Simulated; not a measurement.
**Single-point calculation of NbIr**

NbIr (P4/mmm, 2 atoms in the cell), computed with DFT PBE, spin-orbit coupling, plane waves, PAW.

The structure derives from an entry of the Crystallography Open Database. It belongs to a series of runs on one base structure; here: volume × 0.96, atoms carried along.

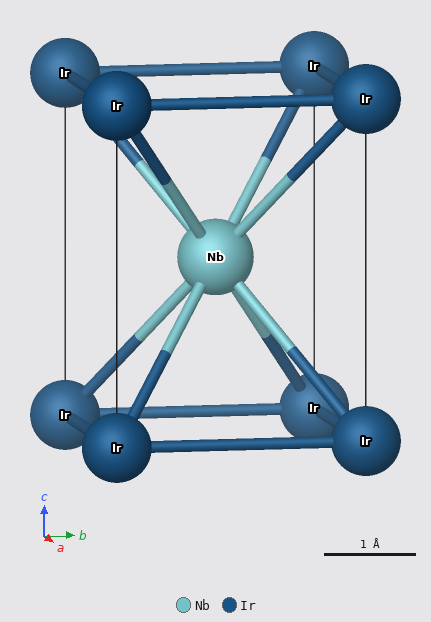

**Figure 1.** The input geometry (ball-and-stick view of the cell of the calculation, seen slightly off an axis). Near neighbours in the crystal (not all of them lie inside the picture): Nb has 8 Ir at 2.75 Å and 4 Nb at 2.81 Å; Ir has 4 Ir at 2.81 Å and 8 Nb at 2.75 Å.

The input:
```yaml
crystal:
  lattice:
    - [2.8095089519, 0.0, 0.0]
    - [0.0, 2.8095089519, 0.0]
    - [0.0, 0.0, 3.81079111]
  atoms:
    - { symbol: Nb, position: [0.5, 0.5, 0.5] }
    - { symbol: Ir, position: [0.0, 0.0, 0.0] }
basis:
  ecutwfc: 420
  ecutrho_ratio: 4
kpoints:
  mp_grid: { grid: [6, 6, 6] }
hamiltonian:
  xc: pbe
scf:
  occupations: { method: gaussian, width: 0.05 }
output:
  forces: true
  stress: true
  eigenvalues: true
  populations: true
  topological_invariants: true
magnetization:
  noncollinear: true
  spin_orbit: true
```

Run on 4 threads of Intel Xeon @ 2.50GHz (Skylake/Cascade Lake), 189 GiB of memory available, shared host.

Launched with:
```bash
dft run input.yaml --threads 4 --pin off --max-ram 9216MiB --backend cpu --events-out ev --progress --plain --runs-dir out
```

The program's output:
```
band count auto-derived: 46 (N_el = 30.0; filled up to band 30; 38 without output.topological_invariants, output.pair_interaction, output.eigenstates.de_dk, output.active_space.bands or, under a hybrid functional, output.transmission)
Engine: dft, x86_64-unknown-linux-gnu
Pseudopotentials: kind: paw_fr
Pseudopotential: Nb, paw_fr, valence charge 13, recommended cutoff 420 eV (normal), Nb.paw#standard-fr
Pseudopotential: Ir, paw_fr, valence charge 17, recommended cutoff 420 eV (normal), Ir.paw#standard-fr
Functional definition: PBE
  parameter kappa = 0.804
  parameter beta = 0.06672455060314922
  exchange = pbe_x(kappa = kappa, mu = beta*pi^2/3)
  correlation = pbe_c(beta = beta)
non-collinear run that drives no moment, with spin-orbit: no starting moment large enough to seed its density (crystal.atoms[].spin), no starting occupations that ask for one, no magnetisation constraint and no magnetic field, so the semilocal B_xc is pinned to zero
Crystal: 2 atoms, lattice volume = 30.080 Å³
Basis set: ecut = 420 eV, 601 PW (Γ), exchange–correlation on 40×40×54 points (8 copies of the dense FFT grid, shifted against one another)
Bands: 46, of which v1, the nominal top of the filled ones, is band 30 counted from 1 (29 counted from 0)
Symmetry: 16 space group operations + 16 with time reversal
Magnetic group: BNS 123.340 (UNI 1000), of the structure as read, at distance tolerance 3.1e-5 Å
k-points: 40 of 216
Projection manifold: j_resolved (fully-relativistic pseudo-atomic orbitals)
Non-local potential: Nb, projectors of the file, l = 0: 3, l = 1: 4, l = 2: 4, l = 3: 2
Non-local potential: Ir, projectors of the file, l = 0: 3, l = 1: 4, l = 2: 4, l = 3: 2
PAW form: soft (Blöchl's): semilocal exchange-correlation on the pseudo side does not see the compensation charge
PAW one-centre angular grid: Nb, 590 points (default); XC on 64 Gauss nodes
PAW one-centre angular grid: Ir, 590 points (default); XC on 64 Gauss nodes
Initial density: superposition of atomic densities (chi_scale 0.1, normalization cell, long waves kept (reshape's long-wave potential 0.00 eV rms))
Initial wavefunctions: pseudopotential atomic-orbital guess
Functional: x = pbe(κ = 0.804, μ = 0.2195149727645171), c = pbe(β = 0.06672455060314922)
SCF iter   1: F=—  HF=-16521.954030 eV  |F-HF|=—  |Δ(HF+E_count)|=         —  Δρ=8.08e-2  dr2=1.97e0  dr2_m=0.00e0 (ungated)  ethr=3.10e-3  |M|=0.00e0 ∫|m|=0.00e0 μB  |m|>n=0.0e0 m-floor=0.0e0 τ_xc=0.0e0  β_m=0.30  ⟨swp⟩=5.6  Hψ=3893  notcnv=0  defer=154
preconditioner: auto → none  [metal: Δε(μ)=0.039 eV  Ē_g=10.388 eV  σ=0.050 eV  W_gap=0.39  n_scr=6 (ndim 8)  ℏωp=25.3 eV  f_vac=0.000  D(μ)=2.26/eV (n_scr^D=28)  sad-step TF]
SCF iter   2: F=—  HF=-16521.636757 eV  |F-HF|=—  |Δ(HF+E_count)|=   3.17e-1  Δρ=5.39e-2  dr2=7.77e-1  dr2_m=0.00e0 (ungated)  ethr=3.10e-3  |M|=0.00e0 ∫|m|=0.00e0 μB  |m|>n=0.0e0 m-floor=0.0e0 τ_xc=0.0e0  β_m=0.54  ⟨swp⟩=2.0  Hψ=1206  notcnv=0  defer=334
SCF iter   3: F=—  HF=-16521.577258 eV  |F-HF|=—  |Δ(HF+E_count)|=   5.95e-2  Δρ=4.79e-2  dr2=1.48e0  dr2_m=0.00e0 (ungated)  ethr=2.59e-3  |M|=0.00e0 ∫|m|=0.00e0 μB  |m|>n=0.0e0 m-floor=0.0e0 τ_xc=0.0e0  β_m=0.39  ⟨swp⟩=2.1  Hψ=1286  notcnv=0  defer=348
SCF iter   4: F=—  HF=-16521.386711 eV  |F-HF|=—  |Δ(HF+E_count)|=   1.91e-1  Δρ=9.29e-3  dr2=2.52e-2  dr2_m=0.00e0 (ungated)  ethr=2.59e-3  |M|=0.00e0 ∫|m|=0.00e0 μB  |m|>n=0.0e0 m-floor=0.0e0 τ_xc=0.0e0  β_m=0.49  ⟨swp⟩=2.0  Hψ=1188  notcnv=0  defer=352
SCF iter   5: F=—  HF=-16521.386509 eV  |F-HF|=—  |Δ(HF+E_count)|=   2.03e-4  Δρ=1.96e-3  dr2=5.19e-4  dr2_m=0.00e0 (ungated)  ethr=8.41e-5  |M|=0.00e0 ∫|m|=0.00e0 μB  |m|>n=0.0e0 m-floor=0.0e0 τ_xc=0.0e0  β_m=0.60  ⟨swp⟩=2.0  Hψ=1155  notcnv=0  defer=358
SCF iter   6: F=—  HF=-16521.386786 eV  |F-HF|=—  |Δ(HF+E_count)|=   2.78e-4  Δρ=3.13e-4  dr2=1.70e-5  dr2_m=0.00e0 (ungated)  ethr=1.73e-6  |M|=0.00e0 ∫|m|=0.00e0 μB  |m|>n=0.0e0 m-floor=0.0e0 τ_xc=0.0e0  β_m=0.56  ⟨swp⟩=2.5  Hψ=1363  notcnv=0  defer=358
SCF iter   7: F=—  HF=-16521.386789 eV  |F-HF|=—  |Δ(HF+E_count)|=   2.36e-6  Δρ=1.09e-4  dr2=1.34e-6  dr2_m=0.00e0 (ungated)  ethr=5.66e-8  |M|=0.00e0 ∫|m|=0.00e0 μB  |m|>n=0.0e0 m-floor=0.0e0 τ_xc=0.0e0  β_m=0.74  ⟨swp⟩=2.6  Hψ=1240  notcnv=0  defer=358
SCF iter   8: F=—  HF=-16521.386789 eV  |F-HF|=—  |Δ(HF+E_count)|=   2.90e-7  Δρ=2.66e-5  dr2=3.61e-7  dr2_m=0.00e0 (ungated)  ethr=4.46e-9  |M|=0.00e0 ∫|m|=0.00e0 μB  |m|>n=0.0e0 m-floor=0.0e0 τ_xc=0.0e0  β_m=0.75  ⟨swp⟩=2.1  Hψ=1171  notcnv=0  defer=358
SCF iter   9: F=-16521.386789 eV  HF=-16521.386789 eV  |F-HF|=1.12e-8  |Δ(HF+E_count)|=   5.20e-8  Δρ=5.35e-6  dr2=1.29e-8  dr2_m=0.00e0 (ungated)  ethr=3.33e-10  |M|=0.00e0 ∫|m|=0.00e0 μB  |m|>n=0.0e0 m-floor=0.0e0 τ_xc=0.0e0  ⟨swp⟩=9.7  Hψ=3940  notcnv=0
Converged-ψ floor refinement (derivative, response, wavefunction or occupation consumer): ⟨swp⟩=5.4  Hψ=6823  notcnv=0
SCF 1 converged in 9 iterations: F = -16521.386789 eV  dr2 = 1.29e-8
  greatest PAW one-centre occupation: 1.000 electrons in one spin orbital (limit 2), on the Ir atom at site 1 (counted from 0), in its partial waves of l = 0
NSCF: frozen V_eff on 18 k-points
SCF converged after 9 iterations
Magnetization: |M| = 0.0000 μB,  M = (+0.0000, +0.0000, +0.0000) μB
Absolute magnetization: 0.0000 μB (∫|m|)
  site 0: m = (+0.0000, +0.0000, +0.0000) μB, |m| = 0.0000 μB  (R = 1.14 Å)
  site 1: m = (+0.0000, +0.0000, +0.0000) μB, |m| = 0.0000 μB  (R = 1.14 Å)
Free energy (F): -16521.386789 eV
Harris-Foulkes:  -16521.386789 eV  (|F-HF|=1.12e-8)
Internal energy: -16521.384804 eV  (E = F + TS)
E sigma→0 (E₀):  -16521.385796 eV
Entropy (-TS):   -0.001985 eV (-0.993 meV/atom)
Fermi energy:    23.118555 eV
--- Per-component energies (eV) ---
  E_band       = -133.671792
  E_kinetic    = 1022.634294
  E_local      = -1780.176803  (includes V_loc(G=0)·N_el)
  E_nonlocal   = 183.783270
  E_hartree    = 646.823268
  E_xc         = -445.990101
  E_vxc        = -516.496593  (∫ρ·V_xc dr)
  E_paw        = -12323.275162  (= ΣΔE_a)
  E_vpaw       = -337.061213  (= ΣTr[D̂ρ^β])
  E_aug_tail   = 0.000071  (compensation charges beyond the density's cutoff)
  E_ewald      = -3825.183641
  E_smearing   = -0.001985  (= −TS)
  E_closure    = 0.000000  (closes the sum)
  Σ components = -16521.386789   (vs F -16521.386789, Δ=0.00e0)
--- Forces (eV/Å), atoms counted from 1 ---
  atom   1  Nb     0.00000000     0.00000000     0.00000000
  atom   2  Ir    -0.00000000     0.00000000     0.00000000
  max |Σ_I F_I| component: 1.10e-29 eV/Å
--- Stress (GPa, compression-positive) ---
       18.219095       0.000000       0.000000
        0.000000      18.219095       0.000000
        0.000000       0.000000      22.497286
  P = ⅓ Tr σ = 19.6452 GPa (196.452 kbar)
--- Band table (eV; the first three rows and the last of 40) ---
  k-point 0: bands = ["-68.8916", "-68.8916", "-35.7636", "-35.7636", "-31.7926", "-31.7926", "-22.2824", "-22.2824", "-22.1475", "-22.1475", "-9.0371", "-9.0371", "-7.0239", "-7.0239", "-6.6087", "-6.6087", "14.2058", "14.2058", "16.7130", "16.7130", "17.0773", "17.0773", "20.3607", "20.3607", "20.6947", "20.6947", "21.9073", "21.9073", "22.8154", "22.8154", "24.5940", "24.5940", "26.8209", "26.8209", "27.5934", "27.5934", "27.6172", "27.6172", "27.9487", "27.9487", "34.2187", "34.2187", "35.2389", "35.2389", "35.9585", "35.9585"]
  k-point 1: bands = ["-68.8916", "-68.8916", "-35.7647", "-35.7647", "-31.7920", "-31.7920", "-22.2784", "-22.2784", "-22.1469", "-22.1469", "-9.0507", "-9.0507", "-7.0465", "-7.0465", "-6.6122", "-6.6122", "14.6176", "14.6176", "16.9867", "16.9867", "17.2354", "17.2354", "20.5331", "20.5331", "20.8657", "20.8657", "21.5951", "21.5951", "22.8445", "22.8445", "23.9889", "23.9889", "25.8139", "25.8139", "26.8189", "26.8189", "27.0315", "27.0315", "27.5956", "27.5956", "35.4230", "35.4230", "36.4947", "36.4947", "36.7677", "36.7677"]
  k-point 2: bands = ["-68.8916", "-68.8916", "-35.7670", "-35.7670", "-31.7908", "-31.7908", "-22.2705", "-22.2705", "-22.1458", "-22.1458", "-9.0786", "-9.0786", "-7.0905", "-7.0905", "-6.6193", "-6.6193", "15.6336", "15.6336", "17.6321", "17.6321", "17.7003", "17.7003", "20.7308", "20.7308", "20.8912", "20.8912", "21.4662", "21.4662", "22.3455", "22.3455", "22.9648", "22.9648", "24.4269", "24.4269", "25.4099", "25.4099", "25.6373", "25.6373", "27.3139", "27.3139", "38.0875", "38.0875", "38.8368", "38.8368", "39.2094", "39.2094"]
  k-point 39: bands = ["-68.8636", "-68.8636", "-35.8481", "-35.8481", "-31.5291", "-31.5291", "-22.4899", "-22.4899", "-22.3423", "-22.3423", "-9.5310", "-9.5310", "-7.6318", "-7.6318", "-7.2917", "-7.2917", "17.9550", "17.9550", "19.0669", "19.0669", "19.1176", "19.1176", "19.5059", "19.5059", "20.4263", "20.4263", "20.8942", "20.8942", "21.7216", "21.7216", "24.5543", "24.5543", "25.5215", "25.5215", "29.3024", "29.3024", "30.0568", "30.0568", "32.8749", "32.8749", "34.0929", "34.0929", "34.2783", "34.2783", "34.5123", "34.5123"]
--- Löwdin populations: 2 sites ---
  site symbol       q [e]
     0     Nb     13.0895
     1     Ir     16.6803
  spilling = 0.007673 (of n_electrons = 30.000000)
--- Topological invariants of the lowest 30 bands, as many as the electrons (of this functional, at the state reached) ---
  no Z2 indices: the filled and the empty bands are not found separated everywhere
  by the parities at the time-reversal-invariant momenta: Z2 = 0;(001), if the filled and the empty bands are apart between them
  bands 30 and 31 are not found separated in these cells of the mesh, within one of each symmetry-equivalent set of those that the search began with, neighbours on one line: 3
    smallest gap kept 4.93e-4 eV, known to 5.7e-4 eV, at k = (0.0000, 0.0002, 0.2792) in reciprocal vectors, cells: 1
    smallest gap kept 5.07e-4 eV, known to 6.9e-4 eV, at k = (0.5000, 0.4999, 0.1932) in reciprocal vectors, cells: 2
  unless the bands touch there, this mesh does not resolve the cell: use a denser kpoints.mp_grid, a higher basis.ecutwfc or a larger scf.n_extra_bands
  where that gap is no wider than the gaps at the run's k-points are known to, converge the SCF further (scf.convergence.dr2_threshold)
  smallest direct gap kept (no minimum is searched for): 4.93e-4 eV, known to 5.7e-4 eV, at k = (0.0000, 0.0002, 0.2792) in reciprocal vectors
  plane       ν
  k1 = 0      –   in a cell that reaches it, or an image of one, bands 30 and 31 are not found separated: smallest gap kept 4.93e-4 eV, known to 5.7e-4 eV, at k = (0.0000, 0.0002, 0.2792) in reciprocal vectors
  k1 = 1/2    –   in a cell that reaches it, or an image of one, bands 30 and 31 are not found separated: smallest gap kept 5.07e-4 eV, known to 6.9e-4 eV, at k = (0.5000, 0.4999, 0.1932) in reciprocal vectors
  k2 = 0      –   in a cell that reaches it, or an image of one, bands 30 and 31 are not found separated: smallest gap kept 4.93e-4 eV, known to 5.7e-4 eV, at k = (0.0000, 0.0002, 0.2792) in reciprocal vectors
  k2 = 1/2    –   in a cell that reaches it, or an image of one, bands 30 and 31 are not found separated: smallest gap kept 5.07e-4 eV, known to 6.9e-4 eV, at k = (0.5000, 0.4999, 0.1932) in reciprocal vectors
  k3 = 0      1
  k3 = 1/2    1
```

File populations.tsv:
```
# site	symbol	l	j	q
# orbitals = lowdin
# n_electrons = 30.000000
# spilling = 0.007673
0	Nb	0_4S	0.5	1.918267
0	Nb	0_5S	0.5	0.814421
0	Nb	1_4P	0.5	1.994783
0	Nb	1_4P	1.5	3.987041
0	Nb	2_4D	1.5	1.797882
0	Nb	2_4D	2.5	2.577124
1	Ir	0_5S	0.5	1.972596
1	Ir	0_6S	0.5	0.846588
1	Ir	1_5P	0.5	1.997429
1	Ir	1_5P	1.5	3.990388
1	Ir	2_5D	1.5	3.333463
1	Ir	2_5D	2.5	4.539833
```

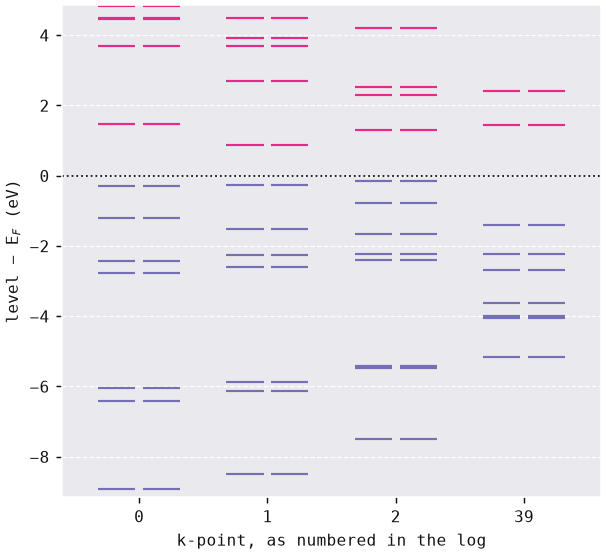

**Figure 2.** Kohn–Sham levels near the Fermi level (dotted) at the few k-points that the log prints; levels within 0.02 eV of each other stand side by side. The system is metallic on the full mesh.

Results in brief:

- outcome: converged
- space group (tolerance 0.01 Å): P4/mmm (123)
- electrons treated: 30
- free energy: −16521.3868 eV
- Fermi energy: 23.119 eV
- gap on the k-point mesh: none (metallic)
- net moment of the cell: 0.00 μB
- integrated absolute moment: 0.00 μB
- pressure: 19.65 GPa
- largest force (length of the vector): under 0.001 eV/Å
- wall time: 76 s (CPU time 4 min)
- peak memory: 1.1 GiB

Notes:

The cell is under a pressure of 19.6 GPa at this level, so it is not at its equilibrium volume.
